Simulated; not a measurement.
Below: the site moment of CuWO4, space group P-1.

Computed with an electronic-structure code: PBE with U = 6 eV on Cu d; plane-wave spin-polarised DFT, collinear, default PAW files, self-consistent single point. Settings: cutoff 420 eV, 6×6×6 k-mesh, Fermi-Dirac occupations, smearing width 0.02 eV, search for lower states off, initial order antiferro +-, supercell matrix ([1, 0, 0], [0, 1, 0], [0, 0, 1]), start orbitals matrices of the lowest run so far, starting moments 1 -1 0 0 0 0 0 0 0 0 0 0 μB. Functional: PBE with U = 6 eV on Cu d. The state is antiferromagnetic and need not be the lowest. The cell is a database entry; whether it is the phase that this substance takes at low temperature was not checked, so the results belong to this structure alone. The program's own search for lower states was off in the run that this rests on.

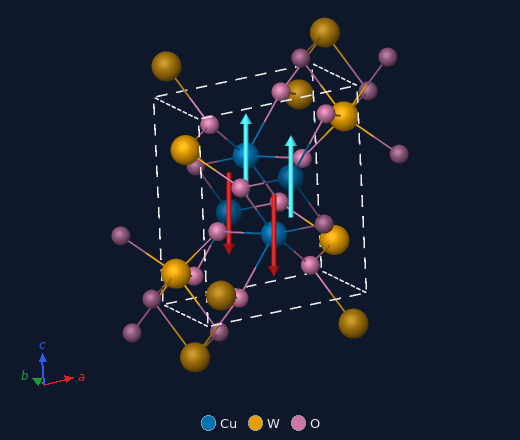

Site moment as arrows, the longest 0.699 μB. Up and down stand for the sign. Arrows give size and sign along the axis of quantisation, drawn up and down the page. The two directions have two colours. Some periodic images of atoms are drawn too.

What are the main numbers here, and why do they look so?

Opposed moments of equal size cancel, so the cell has no net moment. Symmetry leaves 6 kinds of site among the 12 atoms, and equivalent atoms carry values of equal size. Of the site moment by atom, the largest in size is 0.699 μB, on Cu1.

Cost of the run (SCF, PBE+U, spin-polarised, CuWO4, 12 atoms, k-mesh 6×6×6, cutoff 420 eV): 1.9 min of wall time on 4 threads of Arm Neoverse V1, shared host.

[Hosts, paths, dates, database ids (printed as entryN), source tags and the programs' standing remarks are cut or masked in the printed files.]

[Where a cell is said to come from a database of computed structures, the database is the Materials Project.]
